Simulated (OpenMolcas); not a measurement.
**Eu³⁺ among point charges: CASSCF levels and susceptibility**

How does a field of 6 point charges split the states of Eu³⁺, and what χT follows?

The numbers are computed with OpenMolcas 26.06 (state-averaged CASSCF, spin-orbit coupling by RASSI with atomic mean-field integrals), except any that are marked as measured or tabulated.

## Step 1: The atom as given

* Species: Eu³⁺ (europium, Z = 63, 60 electrons)
* Basis: ANO-RCC-VDZP [7s6p4d2f1g], 68 functions
* Scalar Hamiltonian: DKH2, point nucleus
* Inactive shells: 1s 2s 2p 3s 3p 3d 4s 4p 4d 5s 5p
* Active space: 6 electrons in 7 orbitals (4f)
* Some configurations of this space: 4f6
* Orbitals: optimised for the highest spin of each parity, averaged over all roots

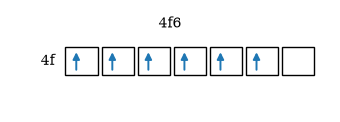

Occupation of the outer shells (arrows by Hund's rule).

The ion sits among 6 point charges of -1 e arranged as an octahedron (Oh), 2.32 Å from the ion.

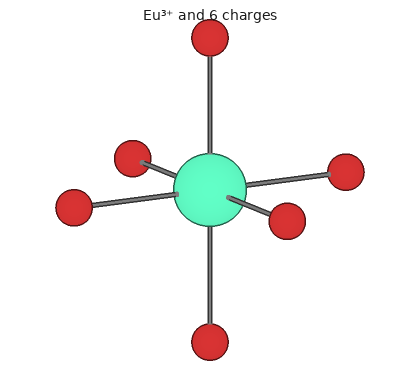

The ion and the point charges (red).

The work runs as a chain of OpenMolcas steps in one folder; each step below is one input file. Labels, J, g values, rates, χT and fits are worked out afterwards by a script from the matrices that RASSI stores. The input lists half of the charges; inversion (Group=XYZ) makes the rest.

## Step 2: One- and two-electron integrals

a.inp

```
&GATEWAY
Coord
1

Eu 0.0 0.0 0.0
Basis=ANO-RCC-VDZP
Group=XYZ
NoMove
AngMom=0.0 0.0 0.0
AMFI
XField
3 Angstrom 0
2.320000 0.000000 0.000000 -1.000000
0.000000 2.320000 0.000000 -1.000000
0.000000 0.000000 2.320000 -1.000000
&SEWARD
```

The run is started by

```
> OMP_NUM_THREADS=1 MOLCAS_MEM=2252 MOLCAS_PROJECT=a pymolcas a.inp > a.log
```

Output:

```text
Basis set label: EU.ANO-RCC...7S6P4D2F1G.

      Electronic valence basis set:
      ------------------
      Associated Effective Charge  63.000000 au
      Associated Actual Charge     63.000000 au
      Nuclear Model: Point charge

      Shell  nPrim  nBasis  Cartesian Spherical Contaminant
         s      25       7        X
         p      22       6        X
         d      15       4                 X
         f      11       2                 X
         g       4       1                 X
                  Relativistic Douglas-Kroll-Hess integrals:
                    - DKH order of Hamiltonian: 2
                    - DKH order of Properties : 0
                  Atomic mean-field integrals
```

## Step 3: Reference wave functions, septets of even parity, 7 roots

a.inp

```
&RASSCF
FileOrb=start.orb
Symmetry=1
Spin=7
nActEl=6 0 0
Inactive=15 12
Ras2=0 7
CIRoot=7 7 1
SDav=7
CIMx=300
Iter=120 100
PrWF=0.3
OrbListing=Nothing
MaxOrb=0
>>> COPY $Project.JobIph JOB001
```

start.orb holds the contracted functions of the basis, ordered by shell, or the orbitals of the step before.

Output:

```text
Wave function specifications:
      -----------------------------

      Number of closed shell electrons          54
      Number of electrons in active shells       6
      Max number of holes in RAS1 space          0
      Max nr of electrons in RAS3 space          0
      Number of inactive orbitals               27
      Number of active orbitals                  7
      Number of secondary orbitals              34
      Spin quantum number                      3.0
      State symmetry                             1
Orbital specifications:
      -----------------------

      Symmetry species                           1   2
                                                ag  au
      Frozen orbitals                            0   0
      Inactive orbitals                         15  12
      Active orbitals                            0   7
      RAS1 orbitals                              0   0
      RAS2 orbitals                              0   7
      RAS3 orbitals                              0   0
      Secondary orbitals                        21  13
      Deleted orbitals                           0   0
      Number of basis functions                 36  32
      Number of CSFs                             7
      Number of root(s) required                 7
      Iter CI   SX   CI       RASSCF       Energy    max ROT     max BLB   max BLB  Level Ln srch  Step   QN
          iter iter root      energy       change     param      element    value   shift minimum  type update
 Nr of preliminary CI iterations:   1
      Total energies have been shifted. Add               -10000.00 au
        1   1    8    0  -837.47370740    0.00E+00  -9.42E-02   10  23 2 -2.99E-01*  0.00   0.00    SX    NO
        2   1    8    0  -837.58106183   -1.07E-01* -7.35E-02   13  26 1 -1.49E-01*  0.26   0.00    SX    NO
        3   1    8    0  -837.61117332   -3.01E-02*  5.19E-02    9  25 2  1.03E-01*  0.00   0.00    SX    NO
        4   1    8    0  -837.61878256   -7.61E-03*  4.16E-02   12  25 2  7.63E-02*  0.18   0.00    SX    NO
        5   1    8    0  -837.62559656   -6.81E-03*  1.61E-02    9  25 2  5.91E-02*  0.02   0.58    LS   YES
        6   1    7    0  -837.63404580   -8.45E-03* -1.93E-03    9  25 2  7.04E-03*  0.08   1.10    QN   YES
        7   1    6    0  -837.63411500   -6.92E-05* -1.40E-03   16  22 2  5.14E-04*  0.09   0.98    QN   YES
        8   1    6    0  -837.63411541   -4.10E-07* -6.45E-04   16  22 2 -4.24E-04*  0.09   0.54    LS   YES
        9   1    6    0  -837.63411650   -1.08E-06*  1.56E-05    8  24 2 -8.70E-05   0.09   1.00    QN   YES
       10   1    4    0  -837.63411650   -8.39E-09   4.99E-06   12  25 2  7.22E-06   0.09   1.11    QN   YES
      Convergence after 10 iterations
       11   1    4    0  -837.63411650   -1.98E-10   4.99E-06    9  25 2  1.03E-06   0.09   1.11    QN   YES
      Natural orbitals and occupation numbers for root  1
      sym 2:   1.000000   1.000000   1.000000   0.000000   1.000000   1.000000   1.000000
      Natural orbitals and occupation numbers for root  2
      sym 2:   1.000000   1.000000   1.000000   0.000000   1.000000   1.000000   1.000000
      Natural orbitals and occupation numbers for root  3
      sym 2:  -0.000000   1.000000   1.000000   1.000000   1.000000   1.000000   1.000000
::    RASSCF root number  1 Total energy: -10837.63479741
::    RASSCF root number  2 Total energy: -10837.63479741
::    RASSCF root number  3 Total energy: -10837.63479741
::    RASSCF root number  4 Total energy: -10837.63383147
::    RASSCF root number  5 Total energy: -10837.63383147
::    RASSCF root number  6 Total energy: -10837.63383147
::    RASSCF root number  7 Total energy: -10837.63292887
```

## Step 4: Reference wave functions, quintets of even parity, 140 roots

a.inp

```
&RASSCF
FileOrb=start.orb
Symmetry=1
Spin=5
nActEl=6 0 0
Inactive=15 12
Ras2=0 7
CIRoot=140 140 1
SDav=140
CIMx=300
Iter=120 100
PrWF=0.3
OrbListing=Nothing
MaxOrb=0
CIOnly
>>> COPY $Project.JobIph JOB002
```

Output:

```text
Wave function specifications:
      -----------------------------

      Number of closed shell electrons          54
      Number of electrons in active shells       6
      Max number of holes in RAS1 space          0
      Max nr of electrons in RAS3 space          0
      Number of inactive orbitals               27
      Number of active orbitals                  7
      Number of secondary orbitals              34
      Spin quantum number                      2.0
      State symmetry                             1
Orbital specifications:
      -----------------------

      Symmetry species                           1   2
                                                ag  au
      Frozen orbitals                            0   0
      Inactive orbitals                         15  12
      Active orbitals                            0   7
      RAS1 orbitals                              0   0
      RAS2 orbitals                              0   7
      RAS3 orbitals                              0   0
      Secondary orbitals                        21  13
      Deleted orbitals                           0   0
      Number of basis functions                 36  32
      Number of CSFs                           140
      Number of root(s) required               140
      Iter CI   SX   CI       RASSCF       Energy    max ROT     max BLB   max BLB  Level Ln srch  Step   QN
          iter iter root      energy       change     param      element    value   shift minimum  type update
 Nr of preliminary CI iterations:   1
        1   1    0    0-10837.41071748    0.00E+00   0.00E+00   14  27 2 -1.74E-02*  0.00   0.00    SX    NO
      Natural orbitals and occupation numbers for root  1
      sym 2:   0.770026   0.891324   0.908836   0.921758   0.909317   0.828718   0.770021
      Natural orbitals and occupation numbers for root  2
      sym 2:   0.921960   0.891075   0.770327   0.908286   0.770055   0.909901   0.828395
      Natural orbitals and occupation numbers for root  3
      sym 2:   0.921952   0.891086   0.770332   0.770040   0.908412   0.828402   0.909776
::    RASSCF root number  1 Total energy: -10837.52359139
::    RASSCF root number  2 Total energy: -10837.52359139
::    RASSCF root number  3 Total energy: -10837.52359139
::    RASSCF root number  4 Total energy: -10837.52331340
::    RASSCF root number  5 Total energy: -10837.52331340
::    RASSCF root number  6 Total energy: -10837.50834706
::    RASSCF root number  7 Total energy: -10837.50834706
::    RASSCF root number  8 Total energy: -10837.50834706
::    RASSCF root number  9 Total energy: -10837.50825352
::    RASSCF root number 10 Total energy: -10837.50825352
::    RASSCF root number 11 Total energy: -10837.50797755
::    RASSCF root number 12 Total energy: -10837.50797755
::    RASSCF root number 13 Total energy: -10837.50797755
::    RASSCF root number 14 Total energy: -10837.50757476
::    RASSCF root number 15 Total energy: -10837.50757476
::    RASSCF root number 16 Total energy: -10837.50757476
::    RASSCF root number 17 Total energy: -10837.50674018
::    RASSCF root number 18 Total energy: -10837.50674018
::    RASSCF root number 19 Total energy: -10837.50669626
::    RASSCF root number 20 Total energy: -10837.50669626
::    RASSCF root number 21 Total energy: -10837.50669626
::    RASSCF root number 22 Total energy: -10837.50662393
::    RASSCF root number 23 Total energy: -10837.50213015
::    RASSCF root number 24 Total energy: -10837.50196407
::    RASSCF root number 25 Total energy: -10837.50196407
::    RASSCF root number 26 Total energy: -10837.50196407
::    RASSCF root number 27 Total energy: -10837.50183837
::    RASSCF root number 28 Total energy: -10837.50183837
::    RASSCF root number 29 Total energy: -10837.50131383
::    RASSCF root number 30 Total energy: -10837.50131383
```

CIOnly: the orbitals of an earlier block are kept, and only the CI is solved.

## Step 5: Reference wave functions, triplets of even parity, 162 roots

a.inp

```
&RASSCF
FileOrb=start.orb
Symmetry=1
Spin=3
nActEl=6 0 0
Inactive=15 12
Ras2=0 7
CIRoot=162 162 1
SDav=588
CIMx=300
Iter=120 100
PrWF=0.3
OrbListing=Nothing
MaxOrb=0
CIOnly
>>> COPY $Project.JobIph JOB003
```

Output:

```text
Wave function specifications:
      -----------------------------

      Number of closed shell electrons          54
      Number of electrons in active shells       6
      Max number of holes in RAS1 space          0
      Max nr of electrons in RAS3 space          0
      Number of inactive orbitals               27
      Number of active orbitals                  7
      Number of secondary orbitals              34
      Spin quantum number                      1.0
      State symmetry                             1
Orbital specifications:
      -----------------------

      Symmetry species                           1   2
                                                ag  au
      Frozen orbitals                            0   0
      Inactive orbitals                         15  12
      Active orbitals                            0   7
      RAS1 orbitals                              0   0
      RAS2 orbitals                              0   7
      RAS3 orbitals                              0   0
      Secondary orbitals                        21  13
      Deleted orbitals                           0   0
      Number of basis functions                 36  32
      Number of CSFs                           588
      Number of root(s) required               162
      Iter CI   SX   CI       RASSCF       Energy    max ROT     max BLB   max BLB  Level Ln srch  Step   QN
          iter iter root      energy       change     param      element    value   shift minimum  type update
 Nr of preliminary CI iterations:   1
        1   1    0    0-10837.40316027    0.00E+00   0.00E+00   14  27 2 -1.91E-02*  0.00   0.00    SX    NO
      Natural orbitals and occupation numbers for root  1
      sym 2:   0.843365   0.859124   0.868732   0.845347   0.871255   0.865889   0.846288
      Natural orbitals and occupation numbers for root  2
      sym 2:   0.843414   0.859252   0.868662   0.846283   0.865750   0.871415   0.845224
      Natural orbitals and occupation numbers for root  3
      sym 2:   0.843130   0.858453   0.869002   0.846345   0.870297   0.866820   0.845953
::    RASSCF root number  1 Total energy: -10837.43002761
::    RASSCF root number  2 Total energy: -10837.43002761
::    RASSCF root number  3 Total energy: -10837.43002761
::    RASSCF root number  4 Total energy: -10837.42476875
::    RASSCF root number  5 Total energy: -10837.42476875
::    RASSCF root number  6 Total energy: -10837.42476875
::    RASSCF root number  7 Total energy: -10837.42475332
::    RASSCF root number  8 Total energy: -10837.42475332
::    RASSCF root number  9 Total energy: -10837.42475332
::    RASSCF root number 10 Total energy: -10837.42470770
::    RASSCF root number 11 Total energy: -10837.42465783
::    RASSCF root number 12 Total energy: -10837.42465783
::    RASSCF root number 13 Total energy: -10837.42465783
::    RASSCF root number 14 Total energy: -10837.42464479
::    RASSCF root number 15 Total energy: -10837.42464479
::    RASSCF root number 16 Total energy: -10837.42463436
::    RASSCF root number 17 Total energy: -10837.42463436
::    RASSCF root number 18 Total energy: -10837.42463436
::    RASSCF root number 19 Total energy: -10837.42441174
::    RASSCF root number 20 Total energy: -10837.42441174
::    RASSCF root number 21 Total energy: -10837.42441174
::    RASSCF root number 22 Total energy: -10837.42440036
::    RASSCF root number 23 Total energy: -10837.42440036
::    RASSCF root number 24 Total energy: -10837.42438984
::    RASSCF root number 25 Total energy: -10837.42438984
::    RASSCF root number 26 Total energy: -10837.42438984
::    RASSCF root number 27 Total energy: -10837.42060527
::    RASSCF root number 28 Total energy: -10837.42055532
::    RASSCF root number 29 Total energy: -10837.42055532
::    RASSCF root number 30 Total energy: -10837.42055532
```

CIOnly: the orbitals of an earlier block are kept, and only the CI is solved.

(Part 1 of 2 ends here.)

Cost: the OpenMolcas run behind this took 62 s (wall time) on one thread (processor not recorded).
